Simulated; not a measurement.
# Magnetic order in a calculation of GdRuC₂

GdRuC₂ (space group Cmcm, No. 63). Collinear spins, PBEsol+U. Arrows show the moments; their direction in space is only a way to draw them. Other atoms are drawn small. Thin lines mark a cell that repeats in the calculation.

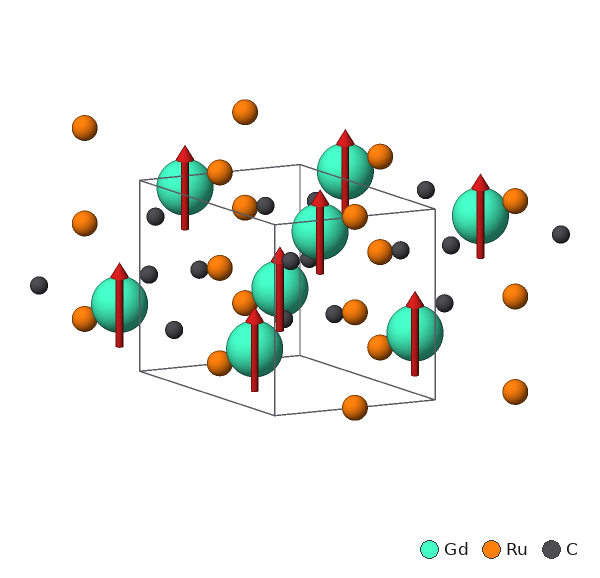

The Gd atoms carry 6.98 μB each, as the program attributes them to the atoms. Weaker moments, up to 0.16 μB on Ru, have no arrow. All Gd moments point the same way: the order is ferromagnetic. Whether this order is the lowest in energy takes runs of other orders to tell.

Measured cost: 32 s on 4 threads of Intel Xeon at 2.60GHz (Ice Lake), shared host (SCF, PBEsol+U, spin-polarised, GdRuC2, 8 atoms, k-mesh 10×10×8, cutoff 420 eV).
